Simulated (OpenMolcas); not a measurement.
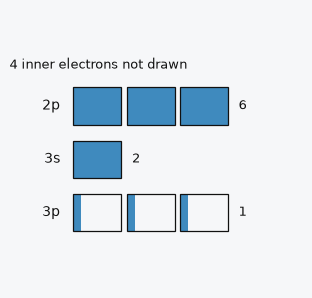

Fig. 1: The outer shells of the leading configuration of the lowest level: a box for each of the 2l + 1 orbitals, shaded by the share of the shell that is filled, with the electron count at the right.

Multiconfigurational calculation, with input and output: S³⁺

- system: S³⁺.
- method: state-averaged SS-RASPT2, IPEA shift 0.25, sigma2 shift 0.3 hartree, closed shells 2s 2p correlated, active space 3 electrons in the shells 3s 3p 3d; RAS3 3d with at most 2 electrons, basis ANO-RCC, DKH2 scalar Hamiltonian, spin-orbit coupling by RASSI with atomic mean-field integrals (OpenMolcas)

### The input
```
&GATEWAY
Coord
1

S 0.0 0.0 0.0
Basis=ANO-RCC
Group=XYZ
NoMove
AngMom=0.0 0.0 0.0
AMFI
&SEWARD
&RASSCF
FileOrb=start.orb
Symmetry=2
Spin=4
nActEl=3 0 0
Inactive=2 3
Ras2=1 3
CIRoot=1 1 1
SDav=1
CIMx=300
Iter=120 100
PrWF=0.3
OrbListing=Nothing
MaxOrb=0
Atom
>>> COPY $Project.JobIph JOBPRE
&RASSCF
FileOrb=start.orb
Symmetry=2
Spin=4
nActEl=3 0 2
Inactive=2 3
Ras2=1 3
Ras3=5 0
CIRoot=1 1 1
SDav=46
CIMx=300
Iter=120 100
PrWF=0.3
OrbListing=Nothing
MaxOrb=0
Thrs=2.0e-7 1.0e-1 5.0e-4
Atom
>>> COPY $Project.JobIph JOB001
&RASSCF
FileOrb=start.orb
Symmetry=2
Spin=2
nActEl=3 0 2
Inactive=2 3
Ras2=1 3
Ras3=5 0
CIRoot=11 11 1
SDav=116
CIMx=300
Iter=120 100
PrWF=0.3
OrbListing=Nothing
MaxOrb=0
Thrs=2.0e-7 1.0e-1 5.0e-4
Atom
>>> COPY $Project.JobIph JOB002
&RASSCF
FileOrb=start.orb
Symmetry=1
Spin=4
nActEl=3 0 2
Inactive=2 3
Ras2=1 3
Ras3=5 0
CIRoot=3 3 1
SDav=28
CIMx=300
Iter=120 100
PrWF=0.3
OrbListing=Nothing
MaxOrb=0
Thrs=2.0e-7 1.0e-1 5.0e-4
Atom
>>> COPY $Project.JobIph JOB003
&RASSCF
FileOrb=start.orb
Symmetry=1
Spin=2
nActEl=3 0 2
Inactive=2 3
Ras2=1 3
Ras3=5 0
CIRoot=9 9 1
SDav=84
CIMx=300
Iter=120 100
PrWF=0.3
OrbListing=Nothing
MaxOrb=0
Thrs=2.0e-7 1.0e-1 5.0e-4
Atom
>>> COPY $Project.JobIph JOB004
&RASSI
NrOfJobIphs=4 1 11 3 9
1
1 2 3 4 5 6 7 8 9 10 11
1 2 3
1 2 3 4 5 6 7 8 9
IphNames
JOB001
JOB002
JOB003
JOB004
EJob
SpinOrbit
DIPRint=1.0
SOCoupling=1000.0
Subsets=2
MEES
Property=10
'ANGMOM' 1 'ANGMOM' 2 'ANGMOM' 3 'MLTPL  1' 1 'MLTPL  1' 2 'MLTPL  1' 3
'AMFI' 1 'AMFI' 2 'AMFI' 3 'MLTPL  2' 6
SOProperty=3
'ANGMOM' 1 'ANGMOM' 2 'ANGMOM' 3
>>> COPY JOB001 $Project.JobIph
&CASPT2
Multistate=1 1
Frozen=1 0
IPEA=0.25
Sig2=0.3
MaxIter=60
WThr=0.0 0.3 0.05
PrWF=0.5
NoMix
>>> COPY JOB002 $Project.JobIph
&CASPT2
Multistate=11 1 2 3 4 5 6 7 8 9 10 11
Frozen=1 0
IPEA=0.25
Sig2=0.3
MaxIter=60
WThr=0.0 0.3 0.05
PrWF=0.5
NoMix
>>> COPY JOB003 $Project.JobIph
&CASPT2
Multistate=3 1 2 3
Frozen=1 0
IPEA=0.25
Sig2=0.3
MaxIter=60
WThr=0.0 0.3 0.05
PrWF=0.5
NoMix
>>> COPY JOB004 $Project.JobIph
&CASPT2
Multistate=9 1 2 3 4 5 6 7 8 9
Frozen=1 0
IPEA=0.25
Sig2=0.3
MaxIter=60
WThr=0.0 0.3 0.05
PrWF=0.5
NoMix
```

The file start.orb holds starting orbitals from an earlier step. A driver script formed the levels outside the program, from RASSI's spin-orbit matrix and the CASPT2 energies (for multi-state variants, the effective Hamiltonian), averaged over the components of each term or state. The log and the time are those of the CASPT2 step.

Hardware: 1 thread of Arm Neoverse N1, 24 GiB of memory available, shared host.

Run as:
```bash
OMP_NUM_THREADS=1 MOLCAS_MEM=2252 MOLCAS_PROJECT=a pymolcas a.inp > a.log  # once for each step of the input, in one work folder
```

### The program's output (extracts)
```
--- CASPT2 ---
Orbital specifications:
      -----------------------

      Symmetry species                           1   2
                                                ag  au
      Frozen orbitals                            1   0
      Inactive orbitals                          1   3
      Active orbitals                            6   3
      Secondary orbitals                        43  43
      Deleted orbitals                           0   0
      Number of basis functions                 51  49
Type of calculation                        SS-CASPT2
      Fock operator                              state-specific
      IPEA shift                                 0.25
      Real shift                                 0.00
      Imaginary shift                            0.00
      Sigma^2 regularizer                        0.30
      The input orbitals will be transformed to quasi-canonical
Reference energy:        -395.3398306029
      E2 (Non-variational):      -0.1618948579
      Shift correction:          -0.0000000088
      E2 (Variational):          -0.1618948667
      Total energy:            -395.5017254696
      Residual norm:              0.0000008431
      Reference weight:           0.99194
      Contributions to the CASPT2 correlation energy
      Active & Virtual Only:         -0.0047552532
      One Inactive Excited:          -0.0330042124
      Two Inactive Excited:          -0.1241353923
::    CASPT2 Root  1     Total energy:   -395.50172547
--- CASPT2 ---
Orbital specifications:
      -----------------------

      Symmetry species                           1   2
                                                ag  au
      Frozen orbitals                            1   0
      Inactive orbitals                          1   3
      Active orbitals                            6   3
      Secondary orbitals                        43  43
      Deleted orbitals                           0   0
      Number of basis functions                 51  49
Type of calculation                        MS-CASPT2
      Fock operator                              state-specific
      IPEA shift                                 0.25
      Real shift                                 0.00
      Imaginary shift                            0.00
      Sigma^2 regularizer                        0.30
      The input orbitals will be transformed to quasi-canonical
Reference energy:        -396.2261897349
      E2 (Non-variational):      -0.1693129286
      Shift correction:          -0.0000000014
      E2 (Variational):          -0.1693129300
      Total energy:            -396.3955026649
      Residual norm:              0.0000000496
      Reference weight:           0.99022
      Contributions to the CASPT2 correlation energy
      Active & Virtual Only:         -0.0120308851
      One Inactive Excited:          -0.0317981062
      Two Inactive Excited:          -0.1254839372
Reference energy:        -396.2261897349
      E2 (Non-variational):      -0.1692984836
      Shift correction:          -0.0000000013
      E2 (Variational):          -0.1692984850
      Total energy:            -396.3954882199
      Residual norm:              0.0000000491
      Reference weight:           0.99022
      Contributions to the CASPT2 correlation energy
      Active & Virtual Only:         -0.0120164391
      One Inactive Excited:          -0.0317981073
      Two Inactive Excited:          -0.1254839372
::    CASPT2 Root  1     Total energy:   -396.39550266
::    CASPT2 Root  2     Total energy:   -396.39548822
::    CASPT2 Root  3     Total energy:   -396.39551259
::    CASPT2 Root  4     Total energy:   -395.55277553
::    CASPT2 Root  5     Total energy:   -395.55277559
::    CASPT2 Root  6     Total energy:   -395.55277498
::    CASPT2 Root  7     Total energy:   -395.55277502
::    CASPT2 Root  8     Total energy:   -395.55278710
::    CASPT2 Root  9     Total energy:   -395.43087721
::    CASPT2 Root 10     Total energy:   -395.43094302
::    CASPT2 Root 11     Total energy:   -395.43088446
::    MS-CASPT2 Root  1     Total energy:   -396.39572176
::    MS-CASPT2 Root  2     Total energy:   -396.39571182
::    MS-CASPT2 Root  3     Total energy:   -396.39569771
::    MS-CASPT2 Root  4     Total energy:   -395.55281555
::    MS-CASPT2 Root  5     Total energy:   -395.55277633
::    MS-CASPT2 Root  6     Total energy:   -395.55277542
::    MS-CASPT2 Root  7     Total energy:   -395.55277337
::    MS-CASPT2 Root  8     Total energy:   -395.55274754
::    MS-CASPT2 Root  9     Total energy:   -395.43073353
::    MS-CASPT2 Root 10     Total energy:   -395.43067528
::    MS-CASPT2 Root 11     Total energy:   -395.43066806
--- CASPT2 ---
Orbital specifications:
      -----------------------

      Symmetry species                           1   2
                                                ag  au
      Frozen orbitals                            1   0
      Inactive orbitals                          1   3
      Active orbitals                            6   3
      Secondary orbitals                        43  43
      Deleted orbitals                           0   0
      Number of basis functions                 51  49
Type of calculation                        MS-CASPT2
      Fock operator                              state-specific
      IPEA shift                                 0.25
      Real shift                                 0.00
      Imaginary shift                            0.00
      Sigma^2 regularizer                        0.30
      The input orbitals will be transformed to quasi-canonical
Reference energy:        -395.9159798000
      E2 (Non-variational):      -0.1564898943
      Shift correction:           0.0000000070
      E2 (Variational):          -0.1564898873
      Total energy:            -396.0724696873
      Residual norm:              0.0000006131
      Reference weight:           0.99255
      Contributions to the CASPT2 correlation energy
      Active & Virtual Only:         -0.0043107040
      One Inactive Excited:          -0.0275036467
      Two Inactive Excited:          -0.1246755435
Reference energy:        -395.9159798000
      E2 (Non-variational):      -0.1564900485
      Shift correction:           0.0000000070
      E2 (Variational):          -0.1564900415
      Total energy:            -396.0724698415
      Residual norm:              0.0000006131
      Reference weight:           0.99255
      Contributions to the CASPT2 correlation energy
      Active & Virtual Only:         -0.0043107034
      One Inactive Excited:          -0.0275038015
      Two Inactive Excited:          -0.1246755436
::    CASPT2 Root  1     Total energy:   -396.07246969
::    CASPT2 Root  2     Total energy:   -396.07246984
::    CASPT2 Root  3     Total energy:   -396.07247094
::    MS-CASPT2 Root  1     Total energy:   -396.07247094
::    MS-CASPT2 Root  2     Total energy:   -396.07246984
::    MS-CASPT2 Root  3     Total energy:   -396.07246969
--- CASPT2 ---
Orbital specifications:
      -----------------------

      Symmetry species                           1   2
                                                ag  au
      Frozen orbitals                            1   0
      Inactive orbitals                          1   3
      Active orbitals                            6   3
      Secondary orbitals                        43  43
      Deleted orbitals                           0   0
      Number of basis functions                 51  49
Type of calculation                        MS-CASPT2
      Fock operator                              state-specific
      IPEA shift                                 0.25
      Real shift                                 0.00
      Imaginary shift                            0.00
      Sigma^2 regularizer                        0.30
      The input orbitals will be transformed to quasi-canonical
Reference energy:        -395.7997131272
      E2 (Non-variational):      -0.1690029987
      Shift correction:          -0.0000449355
      E2 (Variational):          -0.1690479341
      Total energy:            -395.9687610613
      Residual norm:              0.0000002884
      Reference weight:           0.98723
      Contributions to the CASPT2 correlation energy
      Active & Virtual Only:         -0.0145673693
      One Inactive Excited:          -0.0287402523
      Two Inactive Excited:          -0.1256953771
Reference energy:        -395.7997131272
      E2 (Non-variational):      -0.1690049000
      Shift correction:          -0.0000443094
      E2 (Variational):          -0.1690492093
      Total energy:            -395.9687623365
      Residual norm:              0.0000002903
      Reference weight:           0.98724
      Contributions to the CASPT2 correlation energy
      Active & Virtual Only:         -0.0145656010
      One Inactive Excited:          -0.0287438803
      Two Inactive Excited:          -0.1256954187
::    CASPT2 Root  1     Total energy:   -395.96876106
::    CASPT2 Root  2     Total energy:   -395.96876234
::    CASPT2 Root  3     Total energy:   -395.96876232
::    CASPT2 Root  4     Total energy:   -395.96876194
::    CASPT2 Root  5     Total energy:   -395.96876174
::    CASPT2 Root  6     Total energy:   -395.83414025
::    CASPT2 Root  7     Total energy:   -395.78522444
::    CASPT2 Root  8     Total energy:   -395.78522556
::    CASPT2 Root  9     Total energy:   -395.78522420
::    MS-CASPT2 Root  1     Total energy:   -395.96879151
::    MS-CASPT2 Root  2     Total energy:   -395.96877618
::    MS-CASPT2 Root  3     Total energy:   -395.96876042
::    MS-CASPT2 Root  4     Total energy:   -395.96875454
::    MS-CASPT2 Root  5     Total energy:   -395.96872704
::    MS-CASPT2 Root  6     Total energy:   -395.83413998
::    MS-CASPT2 Root  7     Total energy:   -395.78522556
::    MS-CASPT2 Root  8     Total energy:   -395.78522444
::    MS-CASPT2 Root  9     Total energy:   -395.78522420
```

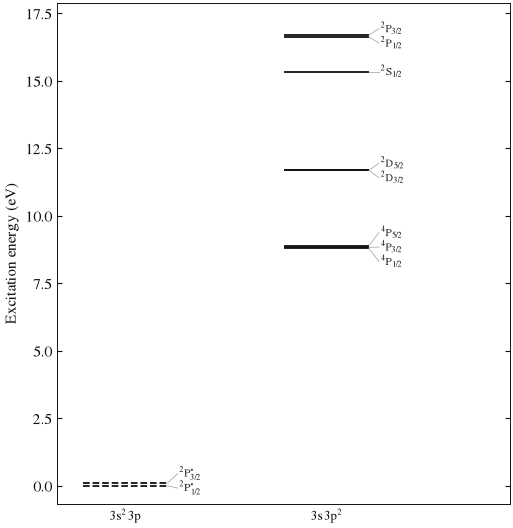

Fig. 2: Level diagram of S³⁺. The lowest level is 3s² 3p ²P°₁/₂. The first excited level, 3s² 3p ²P°₃/₂, lies at 0.105 eV. Among those computed, the lowest level of opposite parity, 3s 3p² ⁴P₁/₂, is at 8.80 eV. The leading LS term holds 100 % of a level on average. The ground level has g = 0.666. Spin-orbit coupling puts the ground level 0.0699 eV below the lowest spin-free term.

```tsv
Configuration	Level	E (eV)	Landé g
3s² 3p	²P°₁/₂	0	0.666
3s² 3p	²P°₃/₂	0.1049	1.334
3s 3p²	⁴P₁/₂	8.798	2.670
3s 3p²	⁴P₃/₂	8.835	1.735
3s 3p²	⁴P₅/₂	8.896	1.601
3s 3p²	²D₃/₂	11.68	0.800
3s 3p²	²D₅/₂	11.68	1.201
3s 3p²	²S₁/₂	15.34	2.000
3s 3p²	²P₁/₂	16.63	0.668
3s 3p²	²P₃/₂	16.70	1.334
```

### Results in brief

```
                                 quantity                                    value
                                  outcome                                converged
                             lowest level                            3s² 3p ²P°₁/₂
                      first excited level  3s² 3p ²P°₃/₂, 846 cm⁻¹ (measured: 951)
      energy of the lowest spin-free term                       −396.39550 hartree
    energy of the lowest spin-orbit level                       −396.39807 hartree
                CASPT2 correlation energy                          −0.1693 hartree
largest spread among components of a term                                14.4 cm⁻¹
                  lowest reference weight                                    0.984
                                wall time                                     55 s
```

### Remarks

The run is of multi-state type; this report uses its single-state energies. Caveats: extra active shells serve correlation only, their own levels not computed; only configurations of the active space are included.
